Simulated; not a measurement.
# CH4BClS: a spread of methods and bases

How do the results and run time of CH4BClS respond when the settings are drawn wide?

The runs use an electronic-structure code, Gaussian basis; the settings change from run to run.

## Step 1: The relaxed structure

An earlier PBE0-D4 in a triple-zeta def2 set relaxation fixed the geometry.

SMILES `SCBCl`, 8 atoms, charge 0, spin multiplicity 1.

Atoms are counted from 1 here; the program's logs count them from 0.

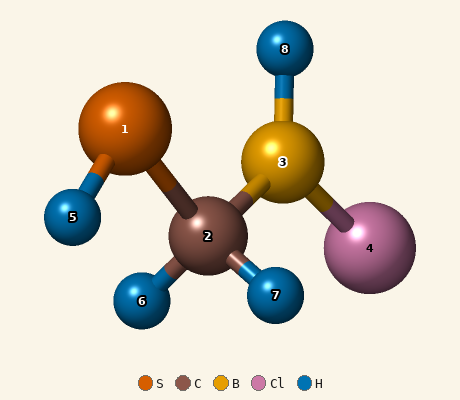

The structure; sulfur orange, carbon brown, boron amber, chlorine pink, hydrogen blue; atoms are numbered from 1 in the order of the file.

## Step 2: r2SCAN/6-31G

Options: charge -1, multiplicity 2, density fitting with cc-pVTZ-jkfit, a point charge of 2.00 e beside it, D3(BJ) with three-body dispersion, the search for lower states set to full.

Contents of in.yaml:

```yaml
crystal:
  periodic: [false, false, false]
  atoms:
    - {symbol: S, position_ang: [0.153113, 1.278833, -1.292031]}
    - {symbol: C, position_ang: [-0.375870, 0.072319, -0.052442]}
    - {symbol: B, position_ang: [0.841189, -0.669070, 0.577484]}
    - {symbol: Cl, position_ang: [0.545530, -1.878022, 1.801449]}
    - {symbol: H, position_ang: [-1.065997, 1.726730, -1.631954]}
    - {symbol: H, position_ang: [-1.044939, -0.675726, -0.492089]}
    - {symbol: H, position_ang: [-0.939008, 0.556795, 0.752910]}
    - {symbol: H, position_ang: [1.978080, -0.468858, 0.280775]}
basis:
  gaussian: {orbitals: 6-31G, fitting: {mean_field: cc-pVTZ-jkfit}, point_charges: [{charge: 2.00, position_ang: [6.259, -0.353, 0.060]}]}
total_charge: -1
magnetization: {spin_polarized: true, initial_magnetization: 1}
hamiltonian: {xc: {name: r2SCAN}, dispersion: d3bjatm}
scf: {lower_state_search: full}
output: {forces: true}
```

On the command line:

```bash
> dft run in.yaml --threads 2 --pin off --events-out ev --progress --plain --max-ram 4352MiB
```

Standard output, shortened:

```text
Functional definition: r2SCAN
  name "r2SCAN"
  cite "Furness, Kaplan, Ning, Perdew & Sun, J. Phys. Chem. Lett. 11, 8208 (2020) doi:10.1021/acs.jpclett.0c02405"
  cite "Furness, Kaplan, Ning, Perdew & Sun, J. Phys. Chem. Lett. 11, 9248 (2020) doi:10.1021/acs.jpclett.0c03077"
  parent r2scan
[...]
520 factors; integrals over basis functions are off by at most 2.4e-3 eV
[...]
mean field -25136.59226570 eV, -923.7527275702 hartree, gradient 6.0e-5 eV, S^2 0.757041; 2 other end points of the search recorded, 0 dependent functions left out
[...]
reference -25136.59227414 eV, -923.7527278803 hartree; 25, 24 occupied and 27, 28 virtual orbitals, 520 factors
Total energy: -25136.64165927 eV, -923.7545427504 hartree
Atom 0 at     0.153113     1.278833    -1.292031 Å, force     1.157567     0.690472    -0.774499 eV/Å
Atom 1 at    -0.375870     0.072319    -0.052442 Å, force    -0.648637    -1.227192     1.262525 eV/Å
Atom 2 at     0.841189    -0.669070     0.577484 Å, force     1.416331     1.913355    -1.977672 eV/Å
Atom 3 at     0.545530    -1.878022     1.801449 Å, force    -0.518685    -2.461084     2.488293 eV/Å
Atom 4 at    -1.065997     1.726730    -1.631954 Å, force    -0.773774     0.472053    -0.401061 eV/Å
Atom 5 at    -1.044939    -0.675726    -0.492089 Å, force    -0.333379     0.056417    -0.379583 eV/Å
Atom 6 at    -0.939008     0.556795     0.752910 Å, force    -0.306712     0.407401    -0.023698 eV/Å
Atom 7 at     1.978080    -0.468858     0.280775 Å, force     1.008344     0.177582    -0.259265 eV/Å
Dipole moment:    -1.050473     0.369147    -0.285355 e Å
```

Wall time 7 s (2 threads of Intel Xeon Platinum 8259CL at 2.50GHz, shared host).

Largest force 3.538 eV/Å, ⟨S²⟩ 0.757.

## Step 3: RPBE/ANO-RCC-VTZP

This run has charge +1, multiplicity 2, atoms shaken by 0.15 Å, D3(BJ) dispersion.

Contents of in.yaml:

```yaml
crystal:
  periodic: [false, false, false]
  atoms:
    - {symbol: S, position_ang: [0.336207, 0.984909, -1.089064]}
    - {symbol: C, position_ang: [-0.373277, 0.239872, 0.040144]}
    - {symbol: B, position_ang: [0.744682, -0.753811, 0.888351]}
    - {symbol: Cl, position_ang: [0.480285, -2.153310, 1.593523]}
    - {symbol: H, position_ang: [-0.995582, 1.896752, -1.573856]}
    - {symbol: H, position_ang: [-1.176619, -0.718829, -0.516244]}
    - {symbol: H, position_ang: [-0.962222, 0.737794, 0.889462]}
    - {symbol: H, position_ang: [2.043676, -0.628625, 0.126970]}
basis:
  gaussian: {orbitals: ANO-RCC-VTZP}
total_charge: 1
magnetization: {spin_polarized: true, initial_magnetization: 1}
hamiltonian: {xc: {name: RPBE}, dispersion: d3bj}
```

The command is unchanged.

Standard output:

```text
Functional definition: RPBE
  name "RPBE"
  cite "Hammer, Hansen & Nørskov, Phys. Rev. B 59, 7413 (1999) doi:10.1103/PhysRevB.59.7413"
  cite "Perdew, Burke & Ernzerhof, Phys. Rev. Lett. 77, 3865 (1996) doi:10.1103/PhysRevLett.77.3865"
  parameter kappa = 0.804
  parameter beta = 0.06672455060314922
  exchange = rpbe_x(kappa = kappa, mu = beta*pi^2/3)
  correlation = pbe_c(beta = beta)
1380 factors; their error is unknown
mean field evaluation 1: about -25178.9422 eV, gradient 5.5e1 eV
mean field evaluation 2: about -25112.2933 eV, gradient 1.0e2 eV
mean field evaluation 4: about -25188.6072 eV, gradient 2.4e1 eV
mean field evaluation 8: about -25193.6963 eV, gradient 2.9e0 eV
mean field evaluation 16: about -25193.7368 eV, gradient 1.7e-2 eV
mean field evaluation 32: about -25191.3465 eV, gradient 1.3e1 eV
mean field -25193.73681921 eV, -925.8527511779 hartree, gradient 1.1e-5 eV, S^2 0.755825; 3 other end points of the search recorded, 0 dependent functions left out
reference -25193.73687831 eV, -925.8527533496 hartree; 24, 23 occupied and 160, 161 virtual orbitals, 1380 factors
Total energy: -25194.87683454 eV, -925.8946459686 hartree
Relativity: scalar
```

Run time: 19 s. Hardware: 2 threads of Intel Xeon Platinum 8259CL at 2.50GHz, shared host; peak memory 0.35 GiB.

⟨S²⟩ 0.756.

## Step 4: wB97/ANO-RCC-VTZP

Set apart from the defaults: a grid of angular degree 23.

Contents of in.yaml:

```yaml
crystal:
  periodic: [false, false, false]
  atoms:
    - {symbol: S, position_ang: [0.153113, 1.278833, -1.292031]}
    - {symbol: C, position_ang: [-0.375870, 0.072319, -0.052442]}
    - {symbol: B, position_ang: [0.841189, -0.669070, 0.577484]}
    - {symbol: Cl, position_ang: [0.545530, -1.878022, 1.801449]}
    - {symbol: H, position_ang: [-1.065997, 1.726730, -1.631954]}
    - {symbol: H, position_ang: [-1.044939, -0.675726, -0.492089]}
    - {symbol: H, position_ang: [-0.939008, 0.556795, 0.752910]}
    - {symbol: H, position_ang: [1.978080, -0.468858, 0.280775]}
basis:
  gaussian: {orbitals: ANO-RCC-VTZP, final_grid: {core_spheres: 8, valence_spheres: 7, degree: 23}}
hamiltonian: {xc: {name: wB97}}
output: {forces: true}
```

Same command.

Standard output, shortened:

```text
Functional definition: wB97
  name "wB97"
  cite "Chai & Head-Gordon, J. Chem. Phys. 128, 084106 (2008) doi:10.1063/1.2834918"
  cite "Becke, J. Chem. Phys. 107, 8554 (1997) doi:10.1063/1.475007"
[...]
  # The coefficients of nought are those of the uniform gas.
[...]
      + integral(e_c_pw_opposite_spin*poly(b97_u_opposite, 1, cos1, cos2, cos3, cos4))
1380 factors; their error is unknown
466 factors; integrals over basis functions are off by at most 4.0e-5 eV
[...]
mean field -25207.97160095 eV, -926.3758697581 hartree, gradient 5.6e-5 eV, S^2 0.000000; 0 other end points of the search recorded, 0 dependent functions left out
[...]
reference -25207.97158534 eV, -926.3758691845 hartree; 24, 24 occupied and 160, 160 virtual orbitals, 1380 factors
Total energy: -25207.97158534 eV, -926.3758691845 hartree
Relativity: scalar
Atom 0 at     0.153113     1.278833    -1.292031 Å, force    -0.226864    -0.001125     0.020428 eV/Å
Atom 1 at    -0.375870     0.072319    -0.052442 Å, force    -0.158683     0.144912    -0.130753 eV/Å
Atom 2 at     0.841189    -0.669070     0.577484 Å, force     0.141385    -0.055336     0.043033 eV/Å
Atom 3 at     0.545530    -1.878022     1.801449 Å, force    -0.029324    -0.060710     0.062588 eV/Å
Atom 4 at    -1.065997     1.726730    -1.631954 Å, force     0.172837    -0.057062     0.041839 eV/Å
Atom 5 at    -1.044939    -0.675726    -0.492089 Å, force     0.040815     0.026596     0.009509 eV/Å
Atom 6 at    -0.939008     0.556795     0.752910 Å, force     0.037247    -0.012262    -0.029716 eV/Å
Atom 7 at     1.978080    -0.468858     0.280775 Å, force     0.022586     0.014986    -0.016928 eV/Å
Dipole moment:    -0.285150     0.013158     0.010997 e Å
```

It took 22 s on 2 threads of Intel Xeon Platinum 8259CL at 2.50GHz, shared host; peak memory 0.48 GiB.

Largest force 0.252 eV/Å, dipole 1.37 D.

## Step 5: SVWN5/def2-SVP

Set apart from the defaults: coordinates scaled by 0.96, high accuracy.

Contents of in.yaml:

```yaml
crystal:
  periodic: [false, false, false]
  atoms:
    - {symbol: S, position_ang: [0.146988, 1.227679, -1.240350]}
    - {symbol: C, position_ang: [-0.360835, 0.069426, -0.050345]}
    - {symbol: B, position_ang: [0.807542, -0.642308, 0.554385]}
    - {symbol: Cl, position_ang: [0.523709, -1.802901, 1.729391]}
    - {symbol: H, position_ang: [-1.023357, 1.657660, -1.566676]}
    - {symbol: H, position_ang: [-1.003141, -0.648697, -0.472405]}
    - {symbol: H, position_ang: [-0.901447, 0.534523, 0.722793]}
    - {symbol: H, position_ang: [1.898957, -0.450103, 0.269544]}
basis:
  gaussian: {orbitals: def2-SVP}
hamiltonian: {xc: {name: SVWN5}}
accuracy: high
```

Same command.

Standard output:

```text
Functional definition: SVWN5
  name "SVWN5"
  cite "Dirac, Proc. Camb. Phil. Soc. 26, 376 (1930) doi:10.1017/S0305004100016108"
  cite "Slater, Phys. Rev. 81, 385 (1951) doi:10.1103/PhysRev.81.385"
  cite "Vosko, Wilk & Nusair, Can. J. Phys. 58, 1200 (1980) doi:10.1139/p80-159"
  exchange = slater_x
  correlation = vwn5_c
1905 factors; integrals over basis functions are off by at most 4.1e-9 eV
mean field evaluation 1: about -25024.0312 eV, gradient 5.7e1 eV
mean field evaluation 2: about -25010.0318 eV, gradient 8.9e1 eV
mean field evaluation 4: about -25032.3621 eV, gradient 3.2e0 eV
mean field evaluation 8: about -25032.3931 eV, gradient 2.0e-1 eV
mean field evaluation 16: about -25032.3932 eV, gradient 3.2e-6 eV
mean field -25032.39318718 eV, -919.9234820634 hartree, gradient 8.0e-8 eV, S^2 0.000000; 0 other end points of the search recorded, 0 dependent functions left out
reference -25032.39318994 eV, -919.9234821647 hartree; 24, 24 occupied and 60, 60 virtual orbitals, 1905 factors
Total energy: -25032.39318994 eV, -919.9234821647 hartree
```

Run time: 3 s. Hardware: 2 threads of Intel Xeon Platinum 8259CL at 2.50GHz, shared host.

## Step 6: B2GP-PLYP/aug-cc-pVDZ

Set apart from the defaults: high accuracy, the search for lower states set to light.

Contents of in.yaml:

```yaml
crystal:
  periodic: [false, false, false]
  atoms:
    - {symbol: S, position_ang: [0.153113, 1.278833, -1.292031]}
    - {symbol: C, position_ang: [-0.375870, 0.072319, -0.052442]}
    - {symbol: B, position_ang: [0.841189, -0.669070, 0.577484]}
    - {symbol: Cl, position_ang: [0.545530, -1.878022, 1.801449]}
    - {symbol: H, position_ang: [-1.065997, 1.726730, -1.631954]}
    - {symbol: H, position_ang: [-1.044939, -0.675726, -0.492089]}
    - {symbol: H, position_ang: [-0.939008, 0.556795, 0.752910]}
    - {symbol: H, position_ang: [1.978080, -0.468858, 0.280775]}
basis:
  gaussian: {orbitals: aug-cc-pVDZ}
hamiltonian: {xc: {name: B2GP-PLYP}}
accuracy: high
scf: {lower_state_search: light}
```

Launched as before.

Standard output, shortened:

```text
Functional definition: B2GP-PLYP
  name "B2GP-PLYP"
  cite "Karton, Tarnopolsky, Lamère, Schatz & Martin, J. Phys. Chem. A 112, 12868 (2008) doi:10.1021/jp801805p"
  cite "Becke, Phys. Rev. A 38, 3098 (1988) doi:10.1103/PhysRevA.38.3098"
  cite "Lee, Yang & Parr, Phys. Rev. B 37, 785 (1988) doi:10.1103/PhysRevB.37.785"
[...]
2714 factors; integrals over basis functions are off by at most 4.0e-9 eV
[...]
mean field -25119.12124734 eV, -923.1106794877 hartree, gradient 6.9e-8 eV, S^2 0.000000; 0 other end points of the search recorded, 0 dependent functions left out
12 core orbitals not correlated: weight in the atoms' cores, before any rotation towards them, 1.000 or more for the frozen orbitals, at most 0.000 for the correlated occupied ones
reference -25119.12127028 eV, -923.1106803307 hartree; 12, 12 occupied and 112, 112 virtual orbitals, 2714 factors
second order -16.48586785 eV of doubles, -0.00000000 eV of singles
Total energy: -25125.05618270 eV, -923.3287843396 hartree
```

Run time: 18 s. Hardware: 2 threads of Intel Xeon Platinum 8259CL at 2.50GHz, shared host; peak memory 0.62 GiB.

(Continued in part 2 of 2.)
